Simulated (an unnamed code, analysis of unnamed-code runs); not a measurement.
# LiF (Fm-3m): V_F (F centre), q = −1, part 2 of 2

One charge state (−1) of a vacancy in LiF (Fm-3m), run in a cell of 64 host atoms with 1 F taken out.

unnamed code; plane-wave PAW DFT, r2SCAN; relaxation and single points of a defect supercell at fixed charge in a uniform background.

So far: Starting point; Relaxation, r2SCAN.

## (3) Levels and charges at this geometry

Level of this step: plane-wave PAW DFT, r2SCAN; single point of a charged defect supercell on the structure relaxed with r2SCAN (unnamed code).

This run also reports how far each state near the gap is spread.

qm1.point/input.yaml reads:

```yaml
crystal:
  checkpoint: "../qm1.relax_smeared.run"
  host: checkpoint
total_charge: -1
basis:
  ecutwfc: 500
  xc_grid: 2
hamiltonian:
  xc: r2scan
kpoints:
  mp_grid: { grid: [1, 1, 1] }
scf:
  occupations: { method: fermi_dirac, width: 0.01 }
  max_iter: 60
output:
  forces: true
  eigenvalues: true
  charged_corrections:
    epsilon: 2.09
    static_epsilon: 9.0
    defect_position: [0.25, 0.5, 0.5]
  eigenstates: { localisation: true }
  populations: true
  band_densities: [{ bands: [v1, v1] }, { bands: [c1, c1] }]
  write_density: true
  write_potential: true
  volumetric_format: npy
checkpoint:
  read: "../qm1.relax_smeared.run"
  write: "../qm1.point.run"
  compress: false
  write_wavefunctions: false
  write_every: 100000
```

Launch:

```
$ dft run input.yaml --threads 4 --pin off --max-ram 14131MiB --backend cpu --events-out ev --progress --plain --runs-dir out
```

Numbers of over 12 decimals in the logs are rounded to 6 here.

Log:

```text
[...]
crystal.checkpoint: the structure is that of <dir>, a `relax` run, at its step 5: its result, under r2scan at a charge of -1 e; 63 atoms read, 0 with a starting moment; crystal.structure_sha256 for this input is
[...]
Crystal: 63 atoms, lattice volume = 508.030 Å³
Basis set: ecut = 500 eV, 12965 PW (Γ), exchange–correlation on 120×120×120 points (8 copies of the dense FFT grid, shifted against one another)
Bands: 220, of which v1, the nominal top of the filled ones, is band 157 counted from 1 (156 counted from 0)
Symmetry: 1 space group operations
[...]
k-points: 1
[...]
SCF iter   1: F=—  HF=-31763.745583 eV  |F-HF|=—  |Δ(HF+E_count)|=         —  Δρ=1.70e-6  dr2=1.28e-8  dr2_τ=1.37e-9  ethr=1.29e-11  ⟨swp⟩=3.0  Hψ=522  notcnv=0
[...]
SCF iter   2: F=-31763.745583 eV  HF=-31763.745583 eV  |F-HF|=1.31e-10  |Δ(HF+E_count)|=   2.08e-9  Δρ=1.06e-6  dr2=5.37e-9  dr2_τ=4.98e-10  ethr=4.08e-12  ⟨swp⟩=5.0  Hψ=783  notcnv=0
SCF 1 converged in 2 iterations: F = -31763.745583 eV  dr2 = 5.37e-9
[...]
SCF converged after 2 iterations
Free energy (F): -31763.745583 eV
[...]
Internal energy: -31763.745583 eV  (E = F + TS)
E sigma→0 (E₀):  -31763.745583 eV
Fermi energy:    9.448454 eV
[...]
--- Forces (eV/Å), atoms counted from 1 ---
  atom   1  Li     0.00178639     0.00007964    -0.00151918
  atom   2  Li     0.00348741     0.00628255     0.00427245
  [... 9 atoms left out ...]
  atom  12  Li    -0.00491256     0.00317599     0.00156588
  [... 1 atom left out ...]
  atom  14  F     -0.00143345    -0.00094053     0.00030829
  [... 1 atom left out ...]
  atom  16  F      0.00318063     0.00239942    -0.00299606
  [... 2 atoms left out ...]
  atom  19  Li    -0.00318447     0.00118462     0.00270920
  [... 5 atoms left out ...]
  atom  25  Li     0.00312187     0.00064841     0.00009997
  [... 1 atom left out ...]
  atom  27  Li    -0.00420912     0.00100083    -0.00145388
  atom  28  Li    -0.00346402    -0.00431070    -0.00175944
  atom  29  F      0.00206030    -0.00051197    -0.00085974
  [... 1 atom left out ...]
  atom  31  F      0.00221306    -0.00283817    -0.00189717
  [... 24 atoms left out ...]
  atom  56  Li    -0.00277935    -0.00156990     0.00072870
  [... 7 atoms left out ...]
  max |Σ_I F_I| component: 2.18e-3 eV/Å
--- Charged-cell corrections in eV (Makov–Payne, q = -1.000 e, ε = 2.090 of the electrons, 9.000 with the ions) ---
[...]
E_corr1          = +1.224947  (monopole, q²α_M/2εL)
  F Makov-Payne    = n/a  (the rows are of the electrons' constant alone; dft place-levels tells what screens the charge)
[...]
--- Band table (eV) ---
[...]
--- Löwdin populations: 63 sites ---
  site symbol       q [e]
     0     Li      2.2113
     1     Li      2.2091
  [... 9 atoms left out ...]
    11     Li      2.3766
  [... 1 atom left out ...]
    13      F      7.7511
  [... 1 atom left out ...]
    15      F      7.7511
  [... 2 atoms left out ...]
    18     Li      2.3766
  [... 5 atoms left out ...]
    24     Li      2.3761
  [... 1 atom left out ...]
    26     Li      2.3766
    27     Li      2.3766
    28      F      7.7511
  [... 1 atom left out ...]
    30      F      7.7511
  [... 24 atoms left out ...]
    55     Li      2.3769
  [... 7 atoms left out ...]
  spilling = 0.006675 (of n_electrons = 314.000000)
--- Band densities, each state counted as filled ---
  window                                       electrons  max residual (eV)  cut levels
  bands: [v1, v1]                               2.000000             2.3e-9           0
  bands: [c1, c1]                               2.000000             1.3e-5           0
```

The job ended after 3.7 s (4 threads of Arm Neoverse V2, shared host; peak memory 0.79 GiB; 13 s of CPU time).

States next to the filling edge at the first k-point, on the run's own zero (eigenstates.tsv). The participation number counts the atoms that a state is spread over, of 63; bands count from 0.

```
spin  band  energy (eV)  occupation  participation  largest share on  share
both   151        0.188        2.00           17.6               F30   0.09
both   152        0.189        2.00           14.9               F16   0.10
both   153        0.372        2.00           30.2               F15   0.08
both   154        0.372        2.00           30.3               F62   0.08
both   155        0.372        2.00           30.0               F23   0.08
both   156        7.940        2.00            8.9              Li12   0.14
both   157       10.957        0.00           60.0               F62   0.03
both   158       12.243        0.00           19.3              Li27   0.08
both   159       12.244        0.00           19.4              Li19   0.09
both   160       12.245        0.00           19.4              Li28   0.09
both   161       12.403        0.00           45.2               F39   0.03
```

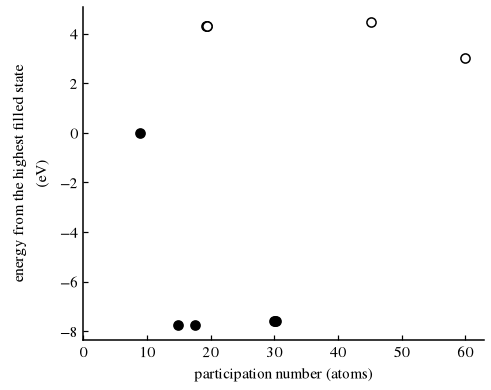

States next to the filling edge at the first k-point: energy against spread. Filled marks are occupied, open marks empty.

Under r2SCAN at the zone centre alone, the highest filled state is spread over 9 of 63 atoms, and the lowest empty one, 3.02 eV above it, is spread over 60 of 63 atoms.

Valence electrons by atom (Löwdin), nearest atoms first, with the excess over far atoms of the same element, which can also hold differences between inequivalent host sites (the log counts sites from 0):

```
atom  distance from the centre (Å)  electrons  excess
Li27                          1.92      2.377   0.166
Li12                          1.92      2.377   0.166
Li25                          1.92      2.376   0.165
Li28                          1.92      2.377   0.166
Li56                          1.92      2.377   0.166
Li19                          1.92      2.377   0.166
 F14                          2.90      7.751   0.007
 F29                          2.90      7.751   0.007
```

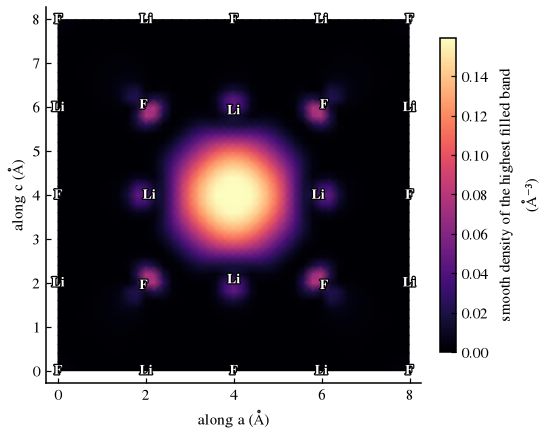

Smooth density of the highest filled band in the ac plane at fractional y = 0.500, through the centre, with atoms of Li and F within 0.45 Å of it.

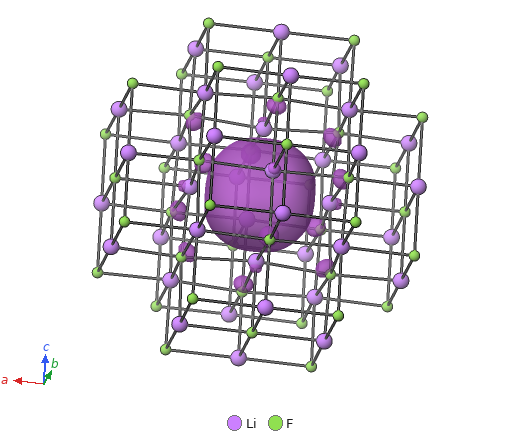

Surface of smooth density of the highest filled band = 0.037 Å⁻³, which holds about 70 % of the integral of its size. Atoms within 5.5 Å of the centre are drawn.

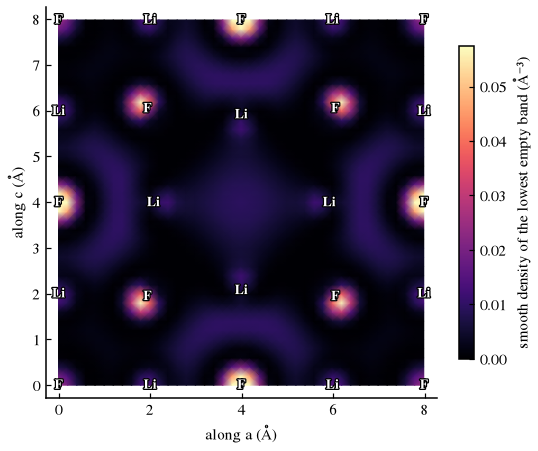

Smooth density of the lowest empty band in the ac plane at fractional y = 0.500, through the centre, with atoms of Li and F within 0.45 Å of it.

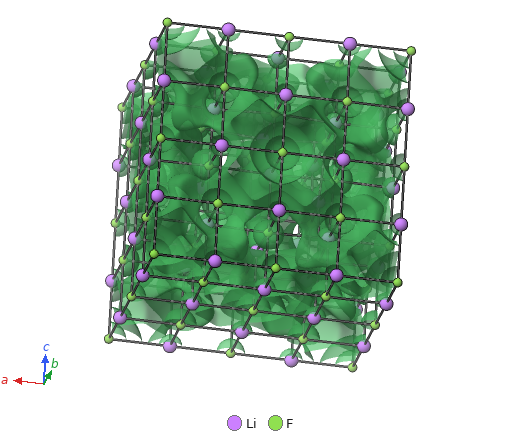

Surface of smooth density of the lowest empty band = 0.0041 Å⁻³, which holds about 70 % of the integral of its size.

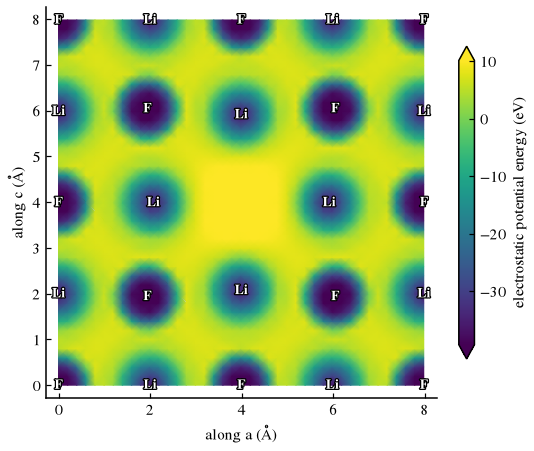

Electrostatic potential energy in the ac plane at fractional y = 0.500, through the centre, with atoms of Li and F within 0.45 Å of it. With pseudopotentials it is smooth inside the atoms' cores, unlike the true potential.

From the caveats of place-levels on the r2SCAN run of this state at the zone centre alone, each cut to its opening words:

- charge −1: its only k-point is the zone centre, where a defect's energies can be off by tenths of an eV or more

## (4) Outcome

* charge: −1
* total moment: none, the run has no spin polarisation
* energy gained in the first finished relaxation of this state as set up: 1.06 eV, from the randomly displaced start
* largest displacement from the ideal sites: 0.08 Å
* atoms nearest to the centre: Li 1.92, Li 1.92, Li 1.92, Li 1.92, Li 1.92, Li 1.92 Å
* correction by place-levels, image charge and alignment (r2SCAN): 0.44 eV
* highest filled state at the first k-point: spread over 9 of 63 atoms
* lowest empty state at the first k-point: 3.02 eV above it, spread over 60 of 63 atoms

At charge −1 the cell relaxes by 1.06 eV from its start (a figure that depends in part on that start) in its first finished relaxation; after the last one (r2SCAN) atoms stand up to 0.08 Å from the ideal sites; at the first k-point the highest filled state is spread over 9 of 63 atoms and the lowest empty one lies 3.02 eV above it. place-levels (r2SCAN) holds charge −1 at 0 μB, and puts (0/−1) at 8.19 eV above the valence top, with a gap of 10.33 eV. The energy fell by 1.063 eV from the randomly displaced start; against the sites as typed, F60 ends farthest off, by 0.08 Å, once the mean shift is taken out. Against a neutral run at the same places, place-levels reads the difference in charge as narrow (0.72 Å where it is widest against the cell, wide from 1.38 Å); the carrier so read can be that of either run. Limits: sampling at the zone centre alone can move energies of charged and open-shell states by tenths of an eV or more in cells of this size; the images are only 8.0 Å apart; r2SCAN makes the gap too small and tends to spread out bound carriers.

[Logs are printed without paths, hosts, clocks, repeated set-up lines and the standing remarks that a program may print on its own settings, such as how far it seeks lower states.]

[Hosts, paths, dates, database ids (printed as entryN), source tags and the programs' standing remarks are cut or masked in the printed files.]

[A defect's name tells the site on which it was built; relaxed atoms can leave that site.]

[For some hosts the program warned that the k-mesh of the response run may be too coarse for force constants and the static dielectric constant; such warnings are not shown here.]
